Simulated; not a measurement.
# Fe₂CoSe₄: which moments are parallel?

Fe₂CoSe₄ (space group C2/m, No. 12). Collinear spins, PBEsol. Arrows show the moments; their direction in space is only a way to draw them. Other atoms are drawn small. Thin lines mark a cell that repeats in the calculation.

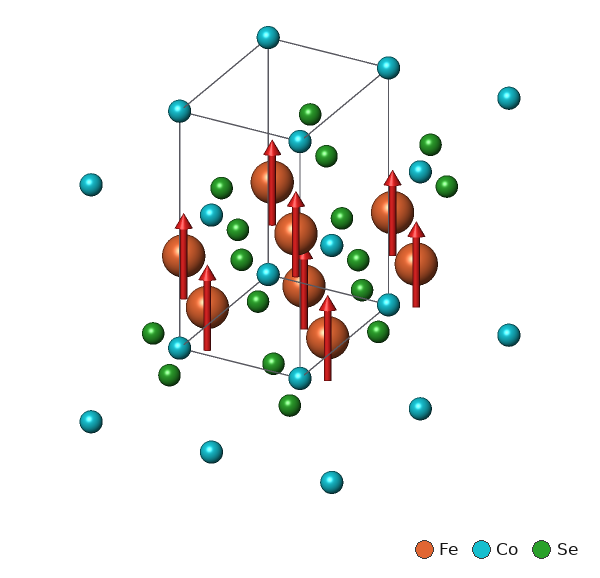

The Fe atoms carry 1.84 μB each, as the program attributes them to the atoms. All Fe moments point the same way: the order is ferromagnetic. One run doesn't tell whether another order has a lower energy.

Run time: 40 s on 4 threads of Intel Xeon 6975P-C (Granite Rapids), shared host (SCF, PBEsol, spin-polarised, Fe2CoSe4, 7 atoms, k-mesh 8×8×6, cutoff 420 eV).
